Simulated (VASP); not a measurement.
**Core-hole spectrum of Mg3BiSb**

Aim: an X-ray absorption edge of Mg3BiSb by the supercell core-hole method. The cell has space group P3m1, a computed entry that need not be the common form of this compound. The start is a computed cell from the Materials Project.

Calculated with VASP 6.6.1; LDA; plane waves and PAW (Bi_d, Sb, Mg), in the first sound run; inputs show where later runs differ.

## 1. The host crystal

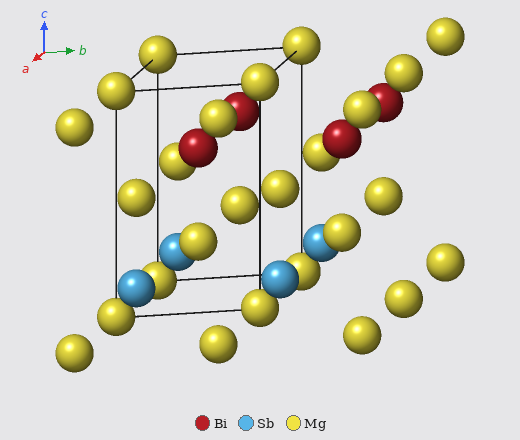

The cell as given, slightly off an axis (bismuth red, antimony blue, magnesium yellow). 2×2×1 cells are drawn. Some periodic images of atoms are drawn too.

As a file:

```xyz
5
Lattice="4.6643 0.0000 0.0000 -2.3322 4.0394 0.0000 0.0000 0.0000 7.3603" Properties=species:S:1:pos:R:3 pbc="T T T"
Bi    0.0000    2.6930    5.7385
Sb    2.3322    1.3465    1.6566
Mg    0.0000    0.0000    0.0331
Mg    0.0000    2.6930    2.6861
Mg    2.3322    1.3465    4.6065
```

## 2. Relaxation

The atoms are relaxed first inside the given cell, which is kept (ISIF = 2), since local probes depend on the positions.

Contents of INCAR:

```
SYSTEM = Mg3BiSb
PREC = Accurate
ENCUT = 400
EDIFF = 1E-06
NELM = 100
ISMEAR = 0
SIGMA = 0.05
LREAL = .FALSE.
ALGO = Normal
GGA = CA
NBANDS = 19
LWAVE = .FALSE.
LCHARG = .FALSE.
KPAR = 8
IBRION = 2
NSW = 60
ISIF = 2
EDIFFG = -0.01
```

Contents of POSCAR:

```
Mg3BiSb
1.0
    4.6643404625      0.0000000000      0.0000000000
   -2.3321702313      4.0394373324      0.0000000000
    0.0000000000      0.0000000000      7.3603450000
Bi Sb Mg
1 1 3
Direct
    0.3333333300      0.6666666700      0.7796450000
    0.6666666700      0.3333333300      0.2250700000
    0.0000000000      0.0000000000      0.0044930000
    0.3333333300      0.6666666700      0.3649360000
    0.6666666700      0.3333333300      0.6258560000
```

Contents of KPOINTS:

```
Automatic mesh
0
Gamma
6 6 3
0 0 0
```

Potentials, in the order of the species: Bi_d, Sb and Mg (PBE family, release 64).

Run with:

```bash
> mpirun -np 8 vasp_std
```

Output:

```text
[banner, memory and clock lines left out]
running    8 mpi-ranks, on    1 nodes
 distrk:  each k-point on    1 cores,    8 groups
 distr:  one band on    1 cores,    1 groups

 POSCAR found type information on POSCAR BiSbMg
 POSCAR found :  3 types and       5 ions
|                                                                             |
|           W    W    AA    RRRRR   N    N  II  N    N   GGGG   !!!           |
|           W    W   A  A   R    R  NN   N  II  NN   N  G    G  !!!           |
|           W    W  A    A  R    R  N N  N  II  N N  N  G       !!!           |
|           W WW W  AAAAAA  RRRRR   N  N N  II  N  N N  G  GGG   !            |
|           WW  WW  A    A  R   R   N   NN  II  N   NN  G    G                |
|           W    W  A    A  R    R  N    N  II  N    N   GGGG   !!!           |
|                                                                             |
|     For optimal performance we recommend to set                             |
|       NCORE = 2 up to number-of-cores-per-socket                            |
|     NCORE specifies how many cores store one orbital (NPAR=cpu/NCORE).      |
|     This setting can greatly improve the performance of VASP for DFT.       |
|     The default, NCORE=1 might be grossly inefficient on modern             |
|     multi-core architectures or massively parallel machines. Do your        |
|     Unfortunately you need to use the default for GW and RPA                |
|     calculations (for HF NCORE is supported but not extensively tested      |
|     yet).                                                                   |
|                                                                             |

|                                                                             |
|               ----> ADVICE to this user running VASP <----                  |
|                                                                             |
|     You enforced a specific xc type in the INCAR file but a different       |
|     [... a line on the potential file left out ...]
|     I HOPE YOU KNOW WHAT YOU ARE DOING!                                     |
|                                                                             |

 LDA part: xc-table for (Slater(with rela. corr.)+CA(PZ))
 , standard interpolation
 POSCAR, INCAR and KPOINTS ok, starting setup
 FFT: planning ... GRIDC
 FFT: planning ... GRID_SOFT
 FFT: planning ... GRID
 WAVECAR not read
 entering main loop
       N       E                     dE             d eps       ncg     rms          rms(c)
DAV:   1     0.156301544712E+03    0.15630E+03   -0.99223E+03   646   0.976E+02
DAV:   2    -0.399136332567E+01   -0.16029E+03   -0.15705E+03   707   0.255E+02
DAV:   3    -0.166724182394E+02   -0.12681E+02   -0.12465E+02   838   0.836E+01
DAV:   4    -0.169835680370E+02   -0.31115E+00   -0.31104E+00   899   0.153E+01
DAV:   5    -0.169873650029E+02   -0.37970E-02   -0.37968E-02   867   0.137E+00    0.386E+00
DAV:   6    -0.164431707434E+02    0.54419E+00   -0.74061E-01   718   0.310E+00    0.203E+00
DAV:   7    -0.163111448008E+02    0.13203E+00   -0.47740E-01   743   0.326E+00    0.794E-01
DAV:   8    -0.163068041518E+02    0.43406E-02   -0.20403E-02   759   0.105E+00    0.418E-01
DAV:   9    -0.163065642923E+02    0.23986E-03   -0.25190E-03   758   0.236E-01    0.732E-02
DAV:  10    -0.163064923969E+02    0.71895E-04   -0.37696E-04   745   0.988E-02    0.248E-02
DAV:  11    -0.163064894286E+02    0.29683E-05   -0.67464E-05   764   0.395E-02    0.143E-02
DAV:  12    -0.163064891201E+02    0.30849E-06   -0.83011E-06   797   0.222E-02
   1 F= -.16306489E+02 E0= -.16306120E+02  d E =-.163065E+02
 curvature:   0.00 expect dE= 0.000E+00 dE for cont linesearch  0.000E+00
 trial: gam= 0.00000 g(F)=  0.106E-02 g(S)=  0.000E+00 ort = 0.000E+00 (trialstep = 0.100E+01)
 search vector abs. value=  0.106E-02
 bond charge predicted
       N       E                     dE             d eps       ncg     rms          rms(c)
DAV:   1    -0.163069858080E+02   -0.49638E-03   -0.21568E-01   709   0.245E+00    0.321E-02
DAV:   2    -0.163074271385E+02   -0.44133E-03   -0.47655E-03   847   0.510E-01    0.124E-02
DAV:   3    -0.163074253316E+02    0.18070E-05   -0.54240E-05   828   0.559E-02    0.711E-03
DAV:   4    -0.163074248878E+02    0.44378E-06   -0.58124E-06   759   0.178E-02
   2 F= -.16307425E+02 E0= -.16307034E+02  d E =-.935768E-03
[...]
3 F= -.16308484E+02 E0= -.16308056E+02  d E =-.199490E-02
[...]
4 F= -.16308208E+02 E0= -.16307724E+02  d E =-.171861E-02
[...]
5 F= -.16308756E+02 E0= -.16308301E+02  d E =-.226652E-02
[...]
6 F= -.16308804E+02 E0= -.16308343E+02  d E =-.481625E-04
 trial-energy change:   -0.000048  1 .order   -0.000047   -0.000055   -0.000039
 step:   5.8767(harm=  5.8767)  dis= 0.00504  next Energy=   -16.308853 (dE=-0.971E-04)
 bond charge predicted
       N       E                     dE             d eps       ncg     rms          rms(c)
DAV:   1    -0.163088557537E+02   -0.52443E-04   -0.14102E-03   655   0.207E-01    0.826E-03
DAV:   2    -0.163088591964E+02   -0.34427E-05   -0.38262E-05   764   0.436E-02    0.441E-03
DAV:   3    -0.163088592694E+02   -0.73039E-07   -0.14318E-06   600   0.870E-03
   7 F= -.16308859E+02 E0= -.16308382E+02  d E =-.103627E-03
 curvature:  -3.02 expect dE=-0.891E-06 dE for cont linesearch -0.688E-07
 trial: gam=-0.01545 g(F)=  0.295E-06 g(S)=  0.000E+00 ort = 0.880E-06 (trialstep = 0.250E+01)
 search vector abs. value=  0.276E-06
 reached required accuracy - stopping structural energy minimisation
```

Elapsed: 40 s, on 8 MPI ranks of Intel Xeon Platinum 8375C at 2.90GHz (Ice Lake), shared host; peak memory 1.7 GiB.

Lines that name or quote the potential files are left out of all logs, and their timing lines are given in words.

From OUTCAR (step 2):

```text
ion  position               nearest neighbor table
   1  0.333  0.667  0.780-   5 2.92   5 2.92   5 2.92   4 3.05   3 3.16   3 3.16   3 3.16
   2  0.667  0.333  0.225-   4 2.88   4 2.88   4 2.88   5 2.95   3 3.14   3 3.14   3 3.14
   3  0.000  0.000  0.004-   2 3.14   2 3.14   2 3.14   1 3.16   1 3.16   1 3.16
   4  0.333  0.667  0.365-   2 2.88   2 2.88   2 2.88   1 3.05   5 3.31   5 3.31   5 3.31
   5  0.667  0.333  0.626-   1 2.92   1 2.92   1 2.92   2 2.95   4 3.31   4 3.31   4 3.31

  LATTYP: Found a hexagonal cell.
 ALAT       =     4.6643404625
 C/A-ratio  =     1.5780033767

 Subroutine GETGRP returns: Found  6 space group operations
 (whereof  6 operations were pure point group operations)

The static configuration has the point symmetry C_3v.

 Found     17 irreducible k-points:

   k-points           NKPTS =     17   k-points in BZ     NKDIM =     17   number of bands    NBANDS=     19

   dimension x,y,z NGX =    30 NGY =   30 NGZ =   48
   dimension x,y,z NGXF=    60 NGYF=   60 NGZF=   96

   ENCUT  =  400.0 eV  29.40 Ry    5.42 a.u.   7.61  7.61 12.00*2*pi/ulx,y,z

   NELECT =      26.0000    total number of electrons

 k-points in reciprocal lattice and weights: Automatic mesh
   0.00000000  0.00000000  0.00000000       0.009
   0.16666667  0.00000000  0.00000000       0.056
   0.33333333  0.00000000  0.00000000       0.056
   0.50000000  0.00000000  0.00000000       0.028
   0.16666667  0.16666667  0.00000000       0.056
   0.33333333  0.16666667  0.00000000       0.111
   0.33333333  0.33333333  0.00000000       0.019
   0.00000000  0.00000000  0.33333333       0.019
   0.16666667  0.00000000  0.33333333       0.056
[...]
-0.16666667  0.50000000  0.33333333       0.111
   0.33333333  0.33333333  0.33333333       0.037

 average (electrostatic) potential at core
       1-105.8232       2 -87.4270       3 -38.0879       4 -37.4687       5 -37.3850

 E-fermi :   4.0554

 k-point     1 :       0.0000    0.0000    0.0000
  band No.  band energies     occupation
    ...
      9       3.0037      2.00000
     10       3.0037      2.00000
     11       3.7818      2.00000
     12       3.7818      2.00000
     13       4.0553      1.00154
     14       4.3464      0.00000
     15       4.9763      0.00000
     16       7.0873      0.00000
     17       7.0873      0.00000
     18       7.9434      0.00000
    ...

 k-point     2 :       0.1667    0.0000    0.0000
  band No.  band energies     occupation
    ...
      9       1.6015      2.00000
     10       2.2523      2.00000
     11       2.5806      2.00000
     12       3.7248      2.00000
     13       3.8362      2.00000
     14       5.5586      0.00000
     15       5.7453      0.00000
     16       6.8039      0.00000
     17       7.3019      0.00000
     18       7.3739      0.00000
    ...

 k-point     3 :       0.3333    0.0000    0.0000
  band No.  band energies     occupation
    ...
      9       0.2662      2.00000
     10       0.9313      2.00000
     11       2.0491      2.00000
     12       2.8726      2.00000
     13       3.4294      2.00000
     14       4.6625      0.00000
     15       5.9031      0.00000
     16       6.4862      0.00000
     17       7.0643      0.00000
     18       8.0353      0.00000
    ...

  Total       -2.4084243     -2.4084243     -2.1407196      0.0000000      0.0000000      0.0000000
  in kB      -27.8249441    -27.8249441    -24.7321043      0.0000000      0.0000000      0.0000000
  external PRESSURE =     -26.7939975 kB  Pullay stress =       0.0000000 kB

  energy-cutoff  :      400.00
  volume of cell :      138.68
      direct lattice vectors                 reciprocal lattice vectors
     4.664340463  0.000000000  0.000000000     0.214392583  0.123779616  0.000000000
    -2.332170231  4.039437332  0.000000000     0.000000000  0.247559231  0.000000000
     0.000000000  0.000000000  7.360345000     0.000000000  0.000000000  0.135863197

 POSITION                                       TOTAL-FORCE (eV/Angst)
 -----------------------------------------------------------------------------------
     -0.00000      2.69296      5.71503         0.000000      0.000000      0.000666
      2.33217      1.34648      1.67523        -0.000000     -0.000000      0.001632
      4.66434      0.00000      0.03254        -0.000000     -0.000000     -0.000016
     -0.00000      2.69296      2.67973        -0.000000     -0.000000     -0.001591
      2.33217      1.34648      4.61816        -0.000000     -0.000000     -0.000691
 -----------------------------------------------------------------------------------
    total drift:                                0.000021     -0.000012      0.001861

  FREE ENERGIE OF THE ION-ELECTRON SYSTEM (eV)
  ---------------------------------------------------
  free  energy   TOTEN  =       -16.3088592694 eV

  energy  without entropy=      -16.3079041067  energy(sigma->0) =      -16.30838169

 reached required accuracy - stopping structural energy minimisation

[... 3 further parts left out ...]
```

CONTCAR:

```
Mg3BiSb
   1.00000000000000
     4.6643404625000002    0.0000000000000000    0.0000000000000000
    -2.3321702313000001    4.0394373324000004    0.0000000000000000
     0.0000000000000000    0.0000000000000000    7.3603449999999997
  Bi              Sb              Mg
     1     1     3
Direct
     0.3333333300000021    0.6666666699999979    0.7764624620257013
     0.6666666699999979    0.3333333300000021    0.2276015587385032
     1.0000000000000000    0.0000000000000000    0.0044207812667287
     0.3333333300000021    0.6666666699999979    0.3640768459460736
     0.6666666699999979    0.3333333300000021    0.6274383520229934
```

The PAW data sets were made with PBE, though LDA sets exist; this is a small mismatch. The run keeps the 6 symmetry operations of its start, so it cannot find a distortion of lower symmetry.

Relaxation path:

```
step  energy less that of the first step (eV)  largest force (eV/Å)
   1                                   0.0000                0.1128
   2                                  -0.0009                0.0827
   3                                  -0.0020                0.0371
   4                                  -0.0017                0.0612
   5                                  -0.0023                0.0194
   6                                  -0.0023                0.0145
   7                                  -0.0024                0.0016
```

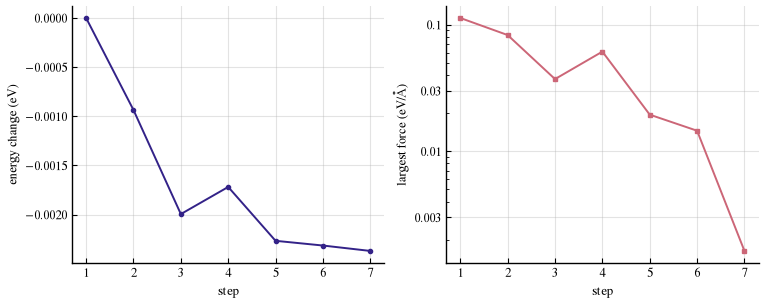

Energy and largest force along the relaxation.

The atoms that moved most (Å):

```
atom     dx     dy      dz  length
 Bi1  0.000  0.000  -0.023   0.023
 Sb2  0.000  0.000   0.019   0.019
 Mg5  0.000  0.000   0.012   0.012
 Mg4  0.000  0.000  -0.006   0.006
```

Final coordinates:

```
Bi Sb Mg
1.0
     4.66434    0.00000    0.00000
    -2.33217    4.03944    0.00000
     0.00000    0.00000    7.36034
Bi Sb Mg
1 1 3
Direct
  0.33333 0.66667 0.77646
  0.66667 0.33333 0.22760
  0.00000 0.00000 0.00442
  0.33333 0.66667 0.36408
  0.66667 0.33333 0.62744
```

This step gave:

```
free energy (TOTEN)     : -16.31 eV
energy at zero smearing : -16.31 eV
Fermi energy            : 4.055 eV
pressure                : -2.679 GPa
```

At LDA, with these data sets, the largest force is down to 0.0016 eV/Å.

(Continued in part 2 of 4.)

[Lines on the potential files, build, host, timing and source positions are cut from VASP's logs without a mark.]

[Logs are printed without paths, hosts, clocks, repeated set-up lines and the standing remarks that a program may print on its own settings, such as how far it seeks lower states.]

[Hosts, paths, dates, database ids (printed as entryN), source tags and the programs' standing remarks are cut or masked in the printed files.]
